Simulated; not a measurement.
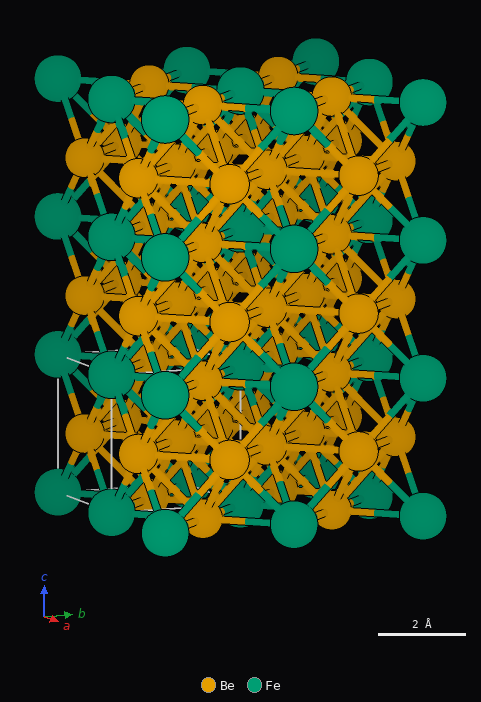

The input geometry (ball-and-stick view of the cell of the calculation, repeated 2 × 2 × 3, seen slightly off an axis). An atom can appear more than once, as a periodic image. Near neighbours in the periodic cell (some may lie outside the picture): Be has 8 Be at 2.29 Å and 4 Fe at 2.29 Å; Fe has 12 Be at 2.29 Å.

Single-point calculation, with input and output: Be₃Fe

The run: single-point calculation of Be₃Fe (Pm-3m, 4 atoms in the cell). Method and program: DFT r2SCAN, scalar-relativistic, plane waves, PAW, spin-polarised.

The structure derives from a Materials Project entry. Figures and captions count atoms from 1; the log counts them from 0 in places.

Input:
```yaml
crystal:
  lattice:
    - [3.2390011067, 0.0, 0.0]
    - [0.0, 3.2390011067, 0.0]
    - [0.0, 0.0, 3.2390011067]
  atoms:
    - { symbol: Be, position: [0.0, 0.5, 0.5] }
    - { symbol: Be, position: [0.5, 0.0, 0.5] }
    - { symbol: Be, position: [0.5, 0.5, 0.0] }
    - { symbol: Fe, position: [0.0, 0.0, 0.0], spin: 4.0 }
magnetization:
  spin_polarized: true
basis:
  ecutwfc: 500
  fft_grid_basis: typed
kpoints:
  mp_grid: { grid: [10, 10, 10] }
hamiltonian:
  xc: r2scan
  pseudopotentials: { kind: paw }
scf:
  occupations: { method: gaussian, width: 0.05 }
output:
  forces: true
  stress: true
  eigenvalues: true
  bader: true
  write_density: true
  volumetric_format: npy
  populations: true
  elf: true
```

Launched with:
```bash
dft run input.yaml --threads 2 --pin off --max-ram 4096MiB --backend cpu --events-out ev --progress --plain --runs-dir out
```

What the program printed:
```
Engine: dft, aarch64-unknown-linux-gnu
Pseudopotentials: kind: paw
Pseudopotential: Be, paw, valence charge 2, recommended cutoff 500 eV (meta_gga), Be.paw
Pseudopotential: Fe, paw, valence charge 16, recommended cutoff 500 eV (meta_gga), Fe.paw
Functional definition: r2SCAN
  parameter k0 = 0.174
  parameter k1 = 0.065
  parameter a1 = 4.9479
  exchange = r2scan_x(k0 = k0, k1 = k1, a1 = a1)
  correlation = r2scan_c
Crystal: 4 atoms, lattice volume = 33.981 Å³
Basis set: ecut = 500 eV, 847 PW (Γ), exchange–correlation on 96×96×96 points (64 copies of the dense FFT grid, shifted against one another)
Bands: 17, of which v1, the nominal top of the filled ones, is band 11 counted from 1 (10 counted from 0)
Symmetry: 48 space group operations
Space group: Pm-3m (ITA 221), of the structure as read, at distance tolerance 3.2e-5 Å
Magnetic group: BNS 221.92 (UNI 1594), of the structure as read, at distance tolerance 3.2e-5 Å
k-points: 56 of 1000
Non-local potential: Be, projectors of the file, l = 0: 2, l = 1: 2, l = 2: 1
Non-local potential: Fe, projectors of the file, l = 0: 3, l = 1: 2, l = 2: 3, l = 3: 1
PAW form: soft (Blöchl's): semilocal exchange-correlation on the pseudo side does not see the compensation charge
PAW frozen core: Be, regenerated for the run's functional (the file was generated under x = pbe(κ = 0.804, μ = 0.2195149727645171), c = pbe(β = 0.06672455060314922))
PAW frozen core: Fe, regenerated for the run's functional (the file was generated under x = pbe(κ = 0.804, μ = 0.2195149727645171), c = pbe(β = 0.06672455060314922))
PAW one-centre angular grid: Be, 302 points (default); XC on 255 of its mesh's 2635 points in the sphere
PAW one-centre angular grid: Fe, 590 points (default); XC on 160 Gauss nodes
Initial density: superposition of atomic densities (chi_scale 0.1, normalization cell)
Starting moments: Σ|m| = 4 μB on 1 of 4 sites
Initial wavefunctions: pseudopotential atomic-orbital guess
Functional: x = r2scan, c = r2scan; τ floored in thin density (d = 2e-4 eV/Å³)
SCF iter   1: F=—  HF=-4765.890899 eV  |F-HF|=—  |Δ(HF+E_count)|=         —  Δρ=9.17e-2 (↑9.17e-2 ↓3.20e-2)  dr2=4.06e0  dr2_τ=4.41e-2  dr2_m=4.58e-1  M=2.850 μB ∫|m|=3.483 μB  β_m=1.00  ethr=3.10e-3  ⟨swp⟩=5.3  Hψ=8853  notcnv=0
Mixer restart at iter 1: flushing history
preconditioner: auto → none  [metal: Δε(μ)=0.036 eV  Ē_g=9.739 eV  σ=0.050 eV  W_gap=0.39  n_scr=6 (ndim 8)  ℏωp=23.8 eV  f_vac=0.000  D(μ)=0.76/eV (n_scr^D=6)  sad-step TF]
SCF iter   2: F=—  HF=-4765.064359 eV  |F-HF|=—  |Δ(HF+E_count)|=   8.27e-1  Δρ=1.62e-2 (↑1.46e-2 ↓1.62e-2)  dr2=3.34e-1  dr2_τ=5.54e-3  dr2_m=8.56e-3  M=2.625 μB ∫|m|=3.490 μB  β_m=1.00  ethr=3.10e-3  ⟨swp⟩=2.6  Hψ=4664  notcnv=0  defer=148  κ⁻¹=1.0e0(r=1)
SCF iter   3: F=—  HF=-4765.320673 eV  |F-HF|=—  |Δ(HF+E_count)|=   2.56e-1  Δρ=1.72e-2 (↑6.89e-3 ↓1.72e-2)  dr2=5.66e-2  dr2_τ=1.89e-3  dr2_m=2.48e-2  M=2.458 μB ∫|m|=3.343 μB  β_m=1.00  ethr=1.52e-3  ⟨swp⟩=2.2  Hψ=2987  notcnv=0  defer=149  κ⁻¹=6.5e-2(r=2)
SCF iter   4: F=—  HF=-4765.985297 eV  |F-HF|=—  |Δ(HF+E_count)|=         —  Δρ=5.46e-2 (↑5.46e-2 ↓3.11e-2)  dr2=2.55e-1  dr2_τ=7.36e-3  dr2_m=5.50e-1  M=2.056 μB ∫|m|=2.767 μB  β_m=1.00  ethr=2.57e-4  ⟨swp⟩=2.7  Hψ=3390  notcnv=0  defer=152
Mixer restart at iter 4: flushing history
SCF iter   5: F=—  HF=-4767.104312 eV  |F-HF|=—  |Δ(HF+E_count)|=    1.12e0  Δρ=1.07e-1 (↑6.46e-2 ↓1.07e-1)  dr2=9.07e0  dr2_τ=2.61e-2  dr2_m=1.50e-1  M=1.797 μB ∫|m|=2.346 μB  β_m=1.00  ethr=2.27e-4  ⟨swp⟩=3.7  Hψ=5010  notcnv=0  defer=154
SCF iter   6: F=—  HF=-4766.883061 eV  |F-HF|=—  |Δ(HF+E_count)|=   2.21e-1  Δρ=4.95e-2 (↑4.95e-2 ↓2.86e-2)  dr2=1.47e0  dr2_τ=9.61e-3  dr2_m=3.64e-2  M=1.791 μB ∫|m|=2.296 μB  β_m=1.00  ethr=2.27e-4  ⟨swp⟩=4.0  Hψ=6088  notcnv=0  defer=145  κ⁻¹=1.0e0(r=1)
SCF iter   7: F=—  HF=-4766.442477 eV  |F-HF|=—  |Δ(HF+E_count)|=   4.41e-1  Δρ=4.89e-3 (↑4.05e-3 ↓4.89e-3)  dr2=3.28e-2  dr2_τ=1.07e-4  dr2_m=3.22e-4  M=1.778 μB ∫|m|=2.304 μB  β_m=1.00  ethr=2.27e-4  ⟨swp⟩=3.0  Hψ=5032  notcnv=0  defer=144  κ⁻¹=2.7e-3(r=2)
SCF iter   8: F=—  HF=-4766.493089 eV  |F-HF|=—  |Δ(HF+E_count)|=   5.06e-2  Δρ=4.29e-3 (↑2.47e-3 ↓4.29e-3)  dr2=1.80e-2  dr2_τ=4.09e-5  dr2_m=4.84e-4  M=1.764 μB ∫|m|=2.282 μB  β_m=1.00  ethr=1.49e-4  ⟨swp⟩=2.0  Hψ=3048  notcnv=0  defer=141  κ⁻¹=6.2e-5(r=3)
SCF iter   9: F=—  HF=-4766.546803 eV  |F-HF|=—  |Δ(HF+E_count)|=   5.37e-2  Δρ=1.40e-3 (↑6.58e-4 ↓1.40e-3)  dr2=4.44e-4  dr2_τ=8.05e-6  dr2_m=2.46e-4  M=1.740 μB ∫|m|=2.229 μB  β_m=1.00  ethr=8.17e-5  ⟨swp⟩=2.0  Hψ=3671  notcnv=0  defer=141  κ⁻¹=4.5e-6(r=4)
SCF iter  10: F=—  HF=-4766.552561 eV  |F-HF|=—  |Δ(HF+E_count)|=   5.76e-3  Δρ=7.43e-4 (↑2.37e-4 ↓7.43e-4)  dr2=1.22e-4  dr2_τ=1.39e-6  dr2_m=6.20e-5  M=1.734 μB ∫|m|=2.204 μB  β_m=1.00  ethr=2.02e-6  ⟨swp⟩=2.0  Hψ=3704  notcnv=0  defer=141  κ⁻¹=7.8e-7(r=5)
SCF iter  11: F=—  HF=-4766.554386 eV  |F-HF|=—  |Δ(HF+E_count)|=   1.82e-3  Δρ=2.71e-4 (↑2.71e-4 ↓1.62e-4)  dr2=5.07e-6  dr2_τ=1.63e-7  dr2_m=1.39e-5  M=1.731 μB ∫|m|=2.190 μB  β_m=1.00  ethr=5.57e-7  ⟨swp⟩=2.0  Hψ=3140  notcnv=0  defer=144  κ⁻¹=1.7e-7(r=6)
SCF iter  12: F=—  HF=-4766.554644 eV  |F-HF|=—  |Δ(HF+E_count)|=   2.59e-4  Δρ=1.54e-4 (↑1.54e-4 ↓1.27e-4)  dr2=5.52e-7  dr2_τ=4.78e-8  dr2_m=5.86e-6  M=1.730 μB ∫|m|=2.187 μB  β_m=1.00  ethr=2.31e-8  ⟨swp⟩=2.0  Hψ=3154  notcnv=0  defer=144  κ⁻¹=8.7e-9(r=7)
SCF iter  13: F=—  HF=-4766.554895 eV  |F-HF|=—  |Δ(HF+E_count)|=   2.50e-4  Δρ=8.62e-5 (↑3.78e-5 ↓8.62e-5)  dr2=1.04e-6  dr2_τ=9.62e-9  dr2_m=1.14e-6  M=1.728 μB ∫|m|=2.182 μB  β_m=1.00  ethr=2.51e-9  ⟨swp⟩=3.1  Hψ=4350  notcnv=0  defer=144  κ⁻¹=7.7e-10(r=8)
SCF iter  14: F=—  HF=-4766.554929 eV  |F-HF|=—  |Δ(HF+E_count)|=   3.45e-5  Δρ=2.19e-5 (↑2.19e-5 ↓1.50e-5)  dr2=3.62e-8  dr2_τ=1.35e-9  dr2_m=9.62e-8  M=1.727 μB ∫|m|=2.179 μB  β_m=1.00  ethr=2.51e-9  ⟨swp⟩=2.7  Hψ=3638  notcnv=0  defer=144  κ⁻¹=4.3e-9(r=8)
SCF iter  15: F=—  HF=-4766.554930 eV  |F-HF|=—  |Δ(HF+E_count)|=   9.13e-7  Δρ=5.29e-6 (↑4.93e-6 ↓5.29e-6)  dr2=2.02e-8  dr2_τ=1.63e-10  dr2_m=1.46e-10  M=1.727 μB ∫|m|=2.178 μB  β_m=1.00  ethr=1.65e-10  ⟨swp⟩=2.0  Hψ=3154  notcnv=0  defer=144  κ⁻¹=3.0e-7(r=8)
SCF iter  16: F=—  HF=-4766.554930 eV  |F-HF|=—  |Δ(HF+E_count)|=   4.68e-7  Δρ=4.94e-6 (↑4.94e-6 ↓4.43e-6)  dr2=7.24e-10  dr2_τ=8.84e-11  dr2_m=6.24e-9  M=1.727 μB ∫|m|=2.179 μB  β_m=1.00  ethr=9.19e-11  ⟨swp⟩=2.0  Hψ=3159  notcnv=0  defer=144  κ⁻¹=3.4e-8(r=8)
SCF iter  17: F=-4766.554930 eV  HF=-4766.554930 eV  |F-HF|=2.29e-8  |Δ(HF+E_count)|=   6.60e-7  Δρ=1.44e-6 (↑1.44e-6 ↓1.27e-6)  dr2=3.94e-11  dr2_τ=1.94e-11  dr2_m=5.34e-10  M=1.727 μB ∫|m|=2.178 μB  ethr=3.29e-12  ⟨swp⟩=4.8  Hψ=8376  notcnv=0
SCF 1 converged in 17 iterations: F = -4766.554930 eV  dr2 = 3.94e-11
  greatest PAW one-centre occupation: 1.003 electrons in one spin orbital (limit 2), on the Fe atom at site 3 (counted from 0), in its partial waves of l = 1
```

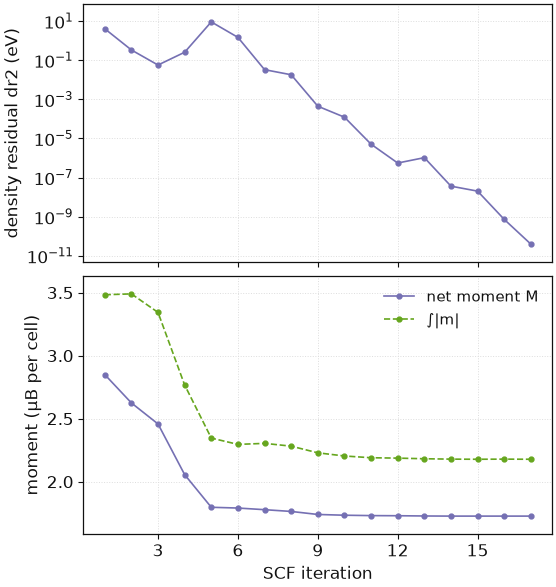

Convergence of the self-consistent field: density residual dr2 and magnetic moment against the SCF iteration. The residual falls unevenly and jumps up by a factor of two or more 2 times on the way down. The net moment goes from 2.9 to 1.7 μB per cell.

```
this state was not tested for a lower state beside it, because the mixer in use, unlike msr1, does not test its closes by its own steps (another_mixer; see scf.mixing.algorithm and scf.lower_state_search)
SCF converged after 17 iterations
Magnetization: 1.7272 μB (11.8636 up, 10.1364 down)
Absolute magnetization: 2.1792 μB (∫|ρ↑−ρ↓|, with the PAW one-centre terms)
Spin contamination: 0.1157 ħ² per cell (⟨S²⟩ above its minimum at these occupations)
Per-site moments (μB) at R_I (Å): [(-0.040751058405163215, 0.9447568543125497), (-0.04075105840516327, 0.9447568543125497), (-0.0407510584051634, 0.9447568543125497), (1.845438229847073, 0.9447568543125497)]
Free energy (F): -4766.554930 eV
Harris-Foulkes:  -4766.554930 eV  (|F-HF|=2.29e-8)
Internal energy: -4766.554101 eV  (E = F + TS)
E sigma→0 (E₀):  -4766.554515 eV
Entropy (-TS):   -0.000830 eV (-0.207 meV/atom)
Fermi energy:    11.558325 eV
--- Per-component energies (eV) ---
  E_band       = -307.124435
  E_kinetic    = 417.008871
  E_local      = -3016.704080  (includes V_loc(G=0)·N_el)
  E_nonlocal   = 232.335196
  E_hartree    = 1303.178889
  E_xc         = -171.609182
  E_vxc        = -237.712085  (∫ρ·V_xc dr)
  E_paw        = -1560.500999  (= ΣΔE_a)
  E_vpaw       = -323.634958  (= ΣTr[D̂ρ^β])
  E_aug_tail   = 0.000220  (compensation charges beyond the density's cutoff)
  E_vtau       = 15.224550  (kinetic-family band-sum trace: ∫τ·v_τ [+ j·A + Jᵃ·Aᵃ] dr)
  E_ewald      = -1969.937459
  E_core_change = -0.325556  (= ΣΔE_core)
  E_smearing   = -0.000830  (= −TS)
  E_closure    = 0.000000  (closes the sum)
  Σ components = -4766.554930   (vs F -4766.554930, Δ=0.00e0)
--- Forces (eV/Å), atoms counted from 1 ---
  atom   1  Be     0.00000000     0.00000000     0.00000000
  atom   2  Be     0.00000000    -0.00000000     0.00000000
  atom   3  Be     0.00000000    -0.00000000     0.00000000
  atom   4  Fe    -0.00000000     0.00000000    -0.00000000
  max |Σ_I F_I| component: 3.45e-31 eV/Å
--- Stress (GPa, compression-positive) ---
        0.588001       0.000000       0.000000
        0.000000       0.588001       0.000000
        0.000000       0.000000       0.588001
  P = ⅓ Tr σ = 0.5880 GPa (5.880 kbar)
--- Band table (eV; the first three rows and the last of 112) ---
  k-point 0 ↑: bands = ["-79.9776", "-44.6928", "-44.6928", "-44.6928", "0.5693", "7.5451", "7.5451", "9.6208", "9.6208", "9.6208", "10.9360", "10.9360", "10.9360", "17.4409", "19.5798", "19.5798", "21.8958"]
  k-point 1 ↑: bands = ["-79.9775", "-44.6942", "-44.6926", "-44.6926", "0.6966", "7.4659", "7.5374", "9.3606", "9.3606", "9.6275", "10.4480", "11.3268", "11.3268", "17.8433", "19.5406", "19.9418", "21.6450"]
  k-point 2 ↑: bands = ["-79.9774", "-44.6980", "-44.6923", "-44.6923", "1.0753", "7.0398", "7.5173", "8.9386", "8.9386", "9.6450", "9.6873", "12.1481", "12.1481", "17.9827", "19.4431", "20.6369", "20.6369"]
  k-point 55 ↓: bands = ["-77.1224", "-41.9011", "-41.9011", "-41.9011", "7.3856", "8.3416", "8.3416", "8.3416", "8.3997", "8.3997", "8.3997", "13.2332", "13.2332", "15.8228", "16.6419", "16.6419", "16.6419"]
--- Löwdin populations: 4 sites ---
  site symbol       q [e]    m [muB]
     0     Be      1.1586    -0.0046
     1     Be      1.1586    -0.0046
     2     Be      1.1586    -0.0046
     3     Fe     16.5028     1.8889
  spilling = 0.091882 (of n_electrons = 22.000000)
--- Bader charges: 4 sites ---
  site symbol  charge [e]  shift [e]    m [muB]
     0     Be      1.3197     0.0007    -0.0226
     1     Be      1.3196     0.0007    -0.0226
     2     Be      1.3196     0.0007    -0.0226
     3     Fe     -3.9589     0.0021     1.7951
  estimated error of the sums over rays = 5.8e-4 e
```

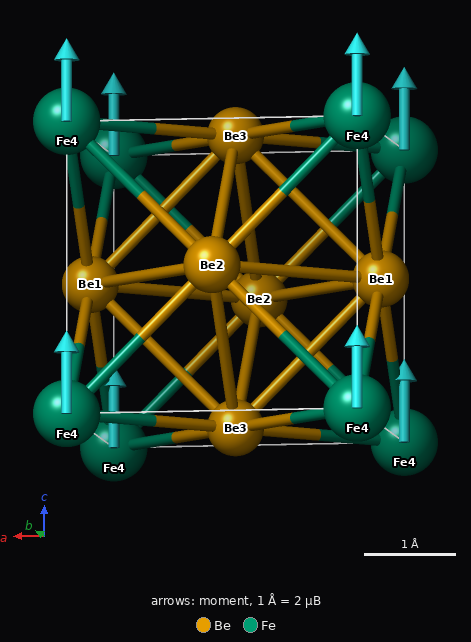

Magnetic moments of the sites as teal arrows (ball-and-stick view of the cell of the calculation, seen at an oblique angle; atoms are numbered from 1 in the order of the input); small moments hardly show. The run is collinear, so the axis drawn is arbitrary. Site moments: Fe4 (1.85 μB). They are counted near the atoms and needn't add up to the moment of the cell.

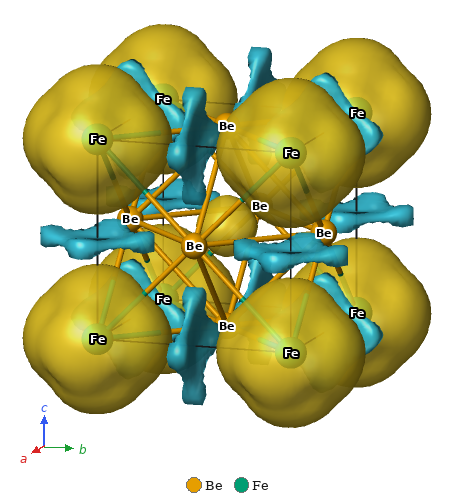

Isosurfaces of the spin density (up minus down) at +0.02 (yellow) and −0.02 e/Å³ (cyan), seen slightly off an axis. Sticks mark near contacts. The outline is the cell set on symmetry axes. The cell of the calculation (4 atoms) carries 1.7 μB net. Core electrons are frozen (PAW), so the fields are smoothed inside the atomic spheres.

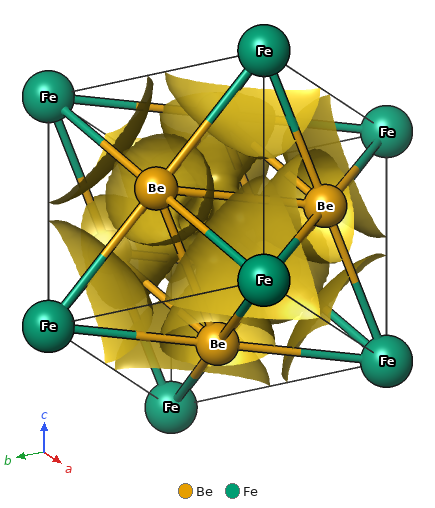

Isosurface of the ELF at 0.45 (yellow), seen at an oblique angle. Core shells and regions of very low density are left out. Sticks mark near contacts. The outline is the cell set on symmetry axes. Along the contacts the grid gives the following. Be–Be (2.29 Å): the ELF peaks at about 0.60 between the atoms. Be–Fe (2.29 Å): the ELF is about 0.30 at the midpoint.

Summary:

| quantity | value |
| --- | --- |
| outcome | converged |
| space group (tolerance 0.01 Å) | Pm-3m (221) |
| electrons treated | 22 |
| free energy | −4766.5549 eV |
| Fermi energy | 11.558 eV |
| gap on the k-point mesh | none (metallic) |
| net moment of the cell | 1.73 μB |
| integrated absolute moment | 2.18 μB |
| pressure | 0.59 GPa |
| largest force (length of the vector) | under 0.001 eV/Å |
| hardware | 2 threads of Arm Neoverse N1, 98 GiB of memory available, shared host |
| wall time | 48 s (CPU time 92 s) |
| peak memory | 0.43 GiB |

Remarks:

The program warns: the state was not tested for a lower one.
